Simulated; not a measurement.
## RuW: geometry relaxation (part 1 of 2)

The run: geometry relaxation of RuW (2 atoms in the cell). Method and program: DFT PBEsol, scalar-relativistic, plane waves, PAW, no spin polarisation.

The structure was made by swapping elements on the sites of another compound; it need not be a known phase. It belongs to a series of runs on one base structure; here: Nb -> W on all its sites, cell and atoms relaxed. Figures and captions count atoms from 1; the log counts them from 0 in places.

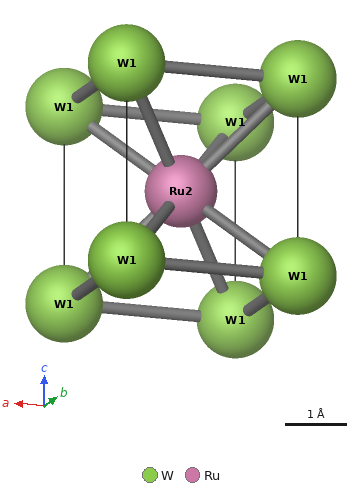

Figure 1. The starting structure (ball-and-stick view of the cell of the calculation, seen at an oblique angle; atoms are numbered from 1 in the order of the input). An atom can appear more than once, as a periodic image.

Key numbers:

| quantity | value |
| --- | --- |
| outcome | converged |
| space group (tolerance 0.01 Å) | P4/mmm (123) |
| electrons treated | 30 |
| free energy | −16072.9035 eV |
| Fermi energy | 22.849 eV |
| gap on the k-point mesh | none (metallic) |
| pressure | 0.00 GPa |
| final volume | 29.09 Å³ |
| largest force (length of the vector) at the end | under 0.001 eV/Å |
| final cell | a = 2.757 Å, b = 2.757 Å, c = 3.827 Å, α = 90.00°, β = 90.00°, γ = 90.00° |
| hardware | 1 thread of Intel Xeon @ 2.50GHz (Skylake/Cascade Lake), 16 GiB of memory available, shared host |
| wall time | 13 s |
| peak memory | 0.39 GiB |

Remarks:

Spin–orbit coupling is left out, which matters for W.

Input file:
```yaml
crystal:
  lattice:
    - [3.0120281773, 0.0, 0.0]
    - [0.0, 3.0120281773, 0.0]
    - [0.0, 0.0, 3.3671217963]
  atoms:
    - { symbol: W, position: [0.0, 0.0, 0.0] }
    - { symbol: Ru, position: [0.5, 0.5, 0.5] }
basis:
  ecutwfc: 420
kpoints:
  mp_grid: { grid: [6, 6, 6] }
hamiltonian:
  xc: pbesol
scf:
  occupations: { method: gaussian, width: 0.1 }
output:
  forces: true
  stress: true
  eigenvalues: true
relax:
  adjacent_minimum: "off"
  f_tol: 0.05
  max_steps: 60
  cell: { stress_tol: 0.5 }
```

Command:
```bash
dft run input.yaml --threads 1 --pin off --max-ram 2560MiB --backend cpu --events-out ev --progress --plain --runs-dir out
```

What the program printed:
```
Engine: dft, x86_64-unknown-linux-gnu
Pseudopotentials: kind: paw
Pseudopotential: W, paw, valence charge 14, recommended cutoff 420 eV (normal), W.paw
Pseudopotential: Ru, paw, valence charge 16, recommended cutoff 420 eV (normal), Ru.paw
Functional definition: PBEsol
  exchange = pbesol_x
  correlation = pbesol_c
Crystal: 2 atoms, lattice volume = 30.548 Å³
Basis set: ecut = 420 eV, 595 PW (Γ), exchange–correlation on 48×48×48 points (8 copies of the dense FFT grid, shifted against one another)
Bands: 19, of which v1, the nominal top of the filled ones, is band 15 counted from 1 (14 counted from 0)
Symmetry: 16 space group operations
Space group: P4/mmm (ITA 123), of the structure as read, at distance tolerance 3.1e-5 Å
k-points: 40 of 216
Non-local potential: W, projectors of the file, l = 0: 3, l = 1: 2, l = 2: 2, l = 3: 1
Non-local potential: Ru, projectors of the file, l = 0: 3, l = 1: 2, l = 2: 2, l = 3: 1
PAW form: soft (Blöchl's): semilocal exchange-correlation on the pseudo side does not see the compensation charge
PAW frozen core: W, regenerated for the run's functional, and the local potential with it (the file was generated under x = pbe(κ = 0.804, μ = 0.2195149727645171), c = pbe(β = 0.06672455060314922))
PAW frozen core: Ru, regenerated for the run's functional, and the local potential with it (the file was generated under x = pbe(κ = 0.804, μ = 0.2195149727645171), c = pbe(β = 0.06672455060314922))
PAW one-centre angular grid: W, 590 points (default); XC on 64 Gauss nodes
PAW one-centre angular grid: Ru, 590 points (default); XC on 64 Gauss nodes
Initial density: superposition of atomic densities (neutral atoms: chi_scale 0, normalization atom), corrected by the library's trained network
Initial wavefunctions: pseudopotential atomic-orbital guess
Functional: x = pbesol(κ = 0.804, μ = 0.12345679012345678), c = pbesol(β = 0.046)
SCF iter   1: F=—  HF=-16072.522073 eV  |F-HF|=—  |Δ(HF+E_count)|=         —  Δρ=1.15e-2  dr2=2.62e-2  ethr=1.77e-3  ⟨swp⟩=5.0  Hψ=3103  notcnv=0
preconditioner: auto → none  [insulator: Δε(μ)=0.098 eV  Ē_g=5.275 eV  σ=0.100 eV  W_gap=0.51  n_scr=6 (ndim 8)  ℏωp=25.1 eV  f_vac=0.000  D(μ)=1.63/eV (n_scr^D=18)  ε∞_Penn≈23.7]
SCF iter   2: F=—  HF=-16072.517289 eV  |F-HF|=—  |Δ(HF+E_count)|=   4.78e-3  Δρ=2.89e-3  dr2=9.63e-4  ethr=8.73e-5  ⟨swp⟩=2.5  Hψ=1641  notcnv=0
SCF iter   3: F=—  HF=-16072.517237 eV  |F-HF|=—  |Δ(HF+E_count)|=   5.24e-5  Δρ=9.22e-4  dr2=8.07e-5  ethr=3.21e-6  ⟨swp⟩=1.2  Hψ=795  notcnv=0
SCF iter   4: F=—  HF=-16072.517256 eV  |F-HF|=—  |Δ(HF+E_count)|=   1.93e-5  Δρ=1.38e-4  dr2=1.41e-6  ethr=2.69e-7  ⟨swp⟩=1.4  Hψ=788  notcnv=0
iter 5 did not close the SCF: its close was put off for the readings that it lacked (scf_convergence_deferred on its scf_iter line)
SCF iter   5: F=-16072.517257 eV  HF=-16072.517257 eV  |F-HF|=1.48e-9  |Δ(HF+E_count)|=   7.64e-7  Δρ=2.09e-5  dr2=5.29e-8  ethr=4.68e-9  ⟨swp⟩=2.1  Hψ=1284  notcnv=0
SCF iter   6: F=-16072.517257 eV  HF=-16072.517257 eV  |F-HF|=1.87e-9  |Δ(HF+E_count)|=   1.19e-8  Δρ=4.10e-6  dr2=2.77e-9  ethr=1.76e-10  ⟨swp⟩=2.7  Hψ=2685  notcnv=0
SCF 1 converged in 6 iterations: F = -16072.517257 eV  dr2 = 2.77e-9
  greatest PAW one-centre occupation: 1.000 electrons in one spin orbital (limit 2), on the W atom at site 0 (counted from 0), in its partial waves of l = 0
relax step   1: F+E_penalty+E_count = -16072.51725685 eV  Δ(F+E_penalty+E_count) = +0.000e0 eV  max|allowed force component| = 1.578e-29 eV/Å  Δτ_max = 0.0000 Å  P = -12.136 GPa  Ω = 30.548 Å³  (6 SCF iters, dr2 threshold 1.00e-7 eV, accepted)
Crystal: 2 atoms, lattice volume = 28.367 Å³
Basis set: ecut = 420 eV, 559 PW (Γ), exchange–correlation on 48×48×48 points (8 copies of the dense FFT grid, shifted against one another)
Initial density: handed on by an earlier stage of this run
Initial wavefunctions: those handed on with the density
iter 1 solved again at ethr=1.11e-4 eV; its pass at ethr=3.10e-3 eV (dr2=3.34e-2 eV) is discarded
SCF iter   1: F=—  HF=-16072.744613 eV  |F-HF|=—  |Δ(HF+E_count)|=         —  Δρ=1.14e-2  dr2=3.30e-2  ethr=1.11e-4  ⟨swp⟩=1.0  Hψ=4711  notcnv=0
preconditioner: auto → none  [metal: Δε(μ)=0.018 eV  Ē_g=5.776 eV  σ=0.100 eV  W_gap=0.10  n_scr=6 (ndim 8)  ℏωp=26.1 eV  f_vac=0.000  D(μ)=1.97/eV (n_scr^D=18)]
SCF iter   2: F=—  HF=-16072.740554 eV  |F-HF|=—  |Δ(HF+E_count)|=   4.06e-3  Δρ=4.25e-3  dr2=3.74e-3  ethr=1.10e-4  ⟨swp⟩=1.1  Hψ=764  notcnv=0
SCF iter   3: F=—  HF=-16072.740180 eV  |F-HF|=—  |Δ(HF+E_count)|=   3.74e-4  Δρ=9.50e-4  dr2=1.82e-4  ethr=1.25e-5  ⟨swp⟩=1.1  Hψ=769  notcnv=0
SCF iter   4: F=—  HF=-16072.740171 eV  |F-HF|=—  |Δ(HF+E_count)|=   8.97e-6  Δρ=1.52e-4  dr2=3.05e-6  ethr=6.05e-7  ⟨swp⟩=2.1  Hψ=1031  notcnv=0
iter 5 did not close the SCF: its close was put off for the readings that it lacked (scf_convergence_deferred on its scf_iter line)
SCF iter   5: F=-16072.740170 eV  HF=-16072.740170 eV  |F-HF|=6.34e-9  |Δ(HF+E_count)|=   5.01e-7  Δρ=3.46e-5  dr2=9.13e-8  ethr=1.02e-8  ⟨swp⟩=2.0  Hψ=1324  notcnv=0
SCF iter   6: F=-16072.740170 eV  HF=-16072.740170 eV  |F-HF|=1.41e-9  |Δ(HF+E_count)|=   1.49e-8  Δρ=3.71e-6  dr2=2.12e-9  ethr=3.04e-10  ⟨swp⟩=2.9  Hψ=2687  notcnv=0
SCF 2 converged in 6 iterations: F = -16072.740170 eV  dr2 = 2.12e-9
relax step   2: F+E_penalty+E_count = -16072.74017050 eV  Δ(F+E_penalty+E_count) = -2.229e-1 eV  max|allowed force component| = 2.858e-28 eV/Å  Δτ_max = 0.0000 Å  P = +10.455 GPa  Ω = 28.367 Å³  energy of the carried Pulay correction = +7.143e-4 eV  (6 SCF iters, dr2 threshold 2.00e-7 eV, accepted)
Crystal: 2 atoms, lattice volume = 28.948 Å³
Basis set: ecut = 420 eV, 545 PW (Γ), exchange–correlation on 48×48×48 points (8 copies of the dense FFT grid, shifted against one another)
iter 1 solved again at ethr=7.81e-5 eV; its pass at ethr=3.10e-3 eV (dr2=2.34e-2 eV) is discarded
SCF iter   1: F=—  HF=-16072.860551 eV  |F-HF|=—  |Δ(HF+E_count)|=         —  Δρ=8.59e-3  dr2=2.33e-2  ethr=7.81e-5  ⟨swp⟩=1.3  Hψ=4150  notcnv=0
preconditioner: auto → none  [metal: Δε(μ)=0.030 eV  Ē_g=5.651 eV  σ=0.100 eV  W_gap=0.17  n_scr=6 (ndim 8)  ℏωp=25.8 eV  f_vac=0.000  D(μ)=3.03/eV (n_scr^D=36)]
SCF iter   2: F=—  HF=-16072.858341 eV  |F-HF|=—  |Δ(HF+E_count)|=   2.21e-3  Δρ=3.63e-3  dr2=3.45e-3  ethr=7.78e-5  ⟨swp⟩=1.0  Hψ=761  notcnv=0
SCF iter   3: F=—  HF=-16072.857960 eV  |F-HF|=—  |Δ(HF+E_count)|=   3.80e-4  Δρ=6.92e-4  dr2=1.29e-4  ethr=1.15e-5  ⟨swp⟩=1.2  Hψ=771  notcnv=0
SCF iter   4: F=—  HF=-16072.857927 eV  |F-HF|=—  |Δ(HF+E_count)|=   3.39e-5  Δρ=1.19e-4  dr2=1.67e-6  ethr=4.31e-7  ⟨swp⟩=2.0  Hψ=1250  notcnv=0
iter 5 did not close the SCF: its close was put off for the readings that it lacked (scf_convergence_deferred on its scf_iter line)
SCF iter   5: F=-16072.857926 eV  HF=-16072.857926 eV  |F-HF|=6.68e-9  |Δ(HF+E_count)|=   2.19e-7  Δρ=2.40e-5  dr2=4.74e-8  ethr=5.57e-9  ⟨swp⟩=2.2  Hψ=1196  notcnv=0
SCF iter   6: F=-16072.857926 eV  HF=-16072.857926 eV  |F-HF|=6.35e-10  |Δ(HF+E_count)|=   1.09e-8  Δρ=4.93e-6  dr2=2.58e-9  ethr=1.58e-10  ⟨swp⟩=2.5  Hψ=2614  notcnv=0
SCF 3 converged in 6 iterations: F = -16072.857926 eV  dr2 = 2.58e-9
relax step   3: F+E_penalty+E_count = -16072.85792633 eV  Δ(F+E_penalty+E_count) = -1.178e-1 eV  max|allowed force component| = 6.508e-30 eV/Å  Δτ_max = 0.0000 Å  P = +2.586 GPa  Ω = 28.948 Å³  energy of the carried Pulay correction = +5.316e-4 eV  (6 SCF iters, dr2 threshold 2.00e-7 eV, accepted)
Crystal: 2 atoms, lattice volume = 28.966 Å³
Basis set: ecut = 420 eV, 569 PW (Γ), exchange–correlation on 48×48×48 points (8 copies of the dense FFT grid, shifted against one another)
iter 1 solved again at ethr=9.26e-5 eV; its pass at ethr=3.10e-3 eV (dr2=2.78e-2 eV) is discarded
SCF iter   1: F=—  HF=-16072.902081 eV  |F-HF|=—  |Δ(HF+E_count)|=         —  Δρ=1.07e-2  dr2=2.73e-2  ethr=9.26e-5  ⟨swp⟩=1.0  Hψ=4370  notcnv=0
preconditioner: auto → none  [metal: Δε(μ)=0.045 eV  Ē_g=5.616 eV  σ=0.100 eV  W_gap=0.24  n_scr=6 (ndim 8)  ℏωp=25.8 eV  f_vac=0.000  D(μ)=3.64/eV (n_scr^D=48)]
SCF iter   2: F=—  HF=-16072.899778 eV  |F-HF|=—  |Δ(HF+E_count)|=   2.30e-3  Δρ=4.06e-3  dr2=3.88e-3  ethr=9.09e-5  ⟨swp⟩=1.1  Hψ=762  notcnv=0
SCF iter   3: F=—  HF=-16072.899452 eV  |F-HF|=—  |Δ(HF+E_count)|=   3.26e-4  Δρ=8.09e-4  dr2=1.92e-4  ethr=1.29e-5  ⟨swp⟩=1.0  Hψ=761  notcnv=0
SCF iter   4: F=—  HF=-16072.899364 eV  |F-HF|=—  |Δ(HF+E_count)|=   8.78e-5  Δρ=2.02e-4  dr2=4.13e-6  ethr=6.40e-7  ⟨swp⟩=1.5  Hψ=900  notcnv=0
SCF iter   5: F=—  HF=-16072.899364 eV  |F-HF|=—  |Δ(HF+E_count)|=   4.44e-7  Δρ=4.86e-5  dr2=3.13e-7  ethr=1.38e-8  ⟨swp⟩=2.1  Hψ=1195  notcnv=0
SCF iter   6: F=-16072.899364 eV  HF=-16072.899364 eV  |F-HF|=1.47e-8  |Δ(HF+E_count)|=   5.72e-8  Δρ=7.80e-6  dr2=1.81e-8  ethr=6.67e-10  ⟨swp⟩=4.5  Hψ=2883  notcnv=0
the search or the solves at the SCF's close seem to have found levels that the self-consistency loop had missed (the run counts 1). By its estimate they hold under 1e-12 electrons; where the run keeps them, the occupations were computed again with them
SCF 4 converged in 6 iterations: F = -16072.899364 eV  dr2 = 1.81e-8
relax step   4: F+E_penalty+E_count = -16072.89936393 eV  Δ(F+E_penalty+E_count) = -4.144e-2 eV  max|allowed force component| = 1.227e-28 eV/Å  Δτ_max = 0.0000 Å  P = +1.348 GPa  Ω = 28.966 Å³  energy of the carried Pulay correction = +5.370e-4 eV  (6 SCF iters, dr2 threshold 2.00e-7 eV, accepted)
Crystal: 2 atoms, lattice volume = 29.071 Å³
iter 1 solved again at ethr=9.49e-7 eV; its pass at ethr=3.10e-3 eV (dr2=2.85e-4 eV) is discarded
SCF iter   1: F=—  HF=-16072.900322 eV  |F-HF|=—  |Δ(HF+E_count)|=         —  Δρ=1.31e-3  dr2=1.53e-4  ethr=9.49e-7  ⟨swp⟩=2.1  Hψ=3919  notcnv=0
preconditioner: auto → none  [metal: Δε(μ)=0.020 eV  Ē_g=5.608 eV  σ=0.100 eV  W_gap=0.11  n_scr=6 (ndim 8)  ℏωp=25.8 eV  f_vac=0.000  D(μ)=3.71/eV (n_scr^D=48)]
SCF iter   2: F=—  HF=-16072.900211 eV  |F-HF|=—  |Δ(HF+E_count)|=   1.11e-4  Δρ=3.87e-4  dr2=1.29e-5  ethr=5.10e-7  ⟨swp⟩=1.6  Hψ=1020  notcnv=0
SCF iter   3: F=—  HF=-16072.900209 eV  |F-HF|=—  |Δ(HF+E_count)|=   1.78e-6  Δρ=1.51e-4  dr2=2.00e-6  ethr=4.31e-8  ⟨swp⟩=1.7  Hψ=916  notcnv=0
iter 4 did not close the SCF: its close was put off for the readings that it lacked (scf_convergence_deferred on its scf_iter line)
SCF iter   4: F=-16072.900209 eV  HF=-16072.900209 eV  |F-HF|=1.45e-8  |Δ(HF+E_count)|=   2.23e-7  Δρ=1.54e-5  dr2=3.26e-8  ethr=6.65e-9  ⟨swp⟩=1.7  Hψ=1020  notcnv=0
iter 5 did not close the SCF: its close was put off for the readings that it lacked (scf_convergence_deferred on its scf_iter line)
SCF iter   5: F=-16072.900209 eV  HF=-16072.900209 eV  |F-HF|=6.33e-10  |Δ(HF+E_count)|=   2.12e-9  Δρ=2.89e-6  dr2=1.21e-9  ethr=1.09e-10  ⟨swp⟩=2.3  Hψ=1203  notcnv=0
SCF iter   6: F=-16072.900209 eV  HF=-16072.900209 eV  |F-HF|=1.53e-10  |Δ(HF+E_count)|=  6.91e-11  Δρ=8.40e-7  dr2=1.94e-10  ethr=4.02e-12  ⟨swp⟩=1.4  Hψ=2077  notcnv=0
SCF 5 converged in 6 iterations: F = -16072.900209 eV  dr2 = 1.94e-10
relax step   5: F+E_penalty+E_count = -16072.90020891 eV  Δ(F+E_penalty+E_count) = -8.450e-4 eV  max|allowed force component| = 9.171e-30 eV/Å  Δτ_max = 0.0000 Å  P = +0.025 GPa  Ω = 29.071 Å³  energy of the carried Pulay correction = +5.039e-4 eV  (6 SCF iters, dr2 threshold 2.00e-7 eV, accepted)
Basis set: ecut = 420 eV, 569 PW (Γ), exchange–correlation on 40×40×54 points (8 copies of the dense FFT grid, shifted against one another)
Initial wavefunctions: pseudopotential atomic-orbital guess (no wavefunctions were taken with the density)
iter 1 solved again at ethr=7.00e-8 eV; its pass at ethr=3.10e-3 eV (dr2=2.10e-5 eV) is discarded
SCF iter   1: F=—  HF=-16072.902828 eV  |F-HF|=—  |Δ(HF+E_count)|=         —  Δρ=7.38e-4  dr2=1.59e-5  ethr=7.00e-8  ⟨swp⟩=3.0  Hψ=5342  notcnv=0
SCF iter   2: F=—  HF=-16072.902844 eV  |F-HF|=—  |Δ(HF+E_count)|=   1.59e-5  Δρ=3.58e-4  dr2=2.59e-6  ethr=5.31e-8  ⟨swp⟩=2.3  Hψ=1259  notcnv=0
SCF iter   3: F=—  HF=-16072.902853 eV  |F-HF|=—  |Δ(HF+E_count)|=   9.21e-6  Δρ=7.06e-5  dr2=1.12e-7  ethr=8.64e-9  ⟨swp⟩=1.7  Hψ=962  notcnv=0
SCF iter   4: F=—  HF=-16072.902853 eV  |F-HF|=—  |Δ(HF+E_count)|=   3.27e-7  Δρ=6.09e-6  dr2=3.03e-9  ethr=3.73e-10  ⟨swp⟩=2.0  Hψ=1299  notcnv=0
iter 5 did not close the SCF: its close was put off for the readings that it lacked (scf_convergence_deferred on its scf_iter line)
SCF iter   5: F=-16072.902853 eV  HF=-16072.902853 eV  |F-HF|=3.44e-10  |Δ(HF+E_count)|=   1.14e-9  Δρ=1.71e-6  dr2=4.94e-10  ethr=1.01e-11  ⟨swp⟩=2.1  Hψ=1254  notcnv=0
SCF iter   6: F=-16072.902853 eV  HF=-16072.902853 eV  |F-HF|=0.00e0  |Δ(HF+E_count)|=  1.38e-10  Δρ=2.29e-7  dr2=7.61e-12  ethr=1.65e-12  ⟨swp⟩=2.0  Hψ=2621  notcnv=0
SCF 6 converged in 6 iterations: F = -16072.902853 eV  dr2 = 7.61e-12
```
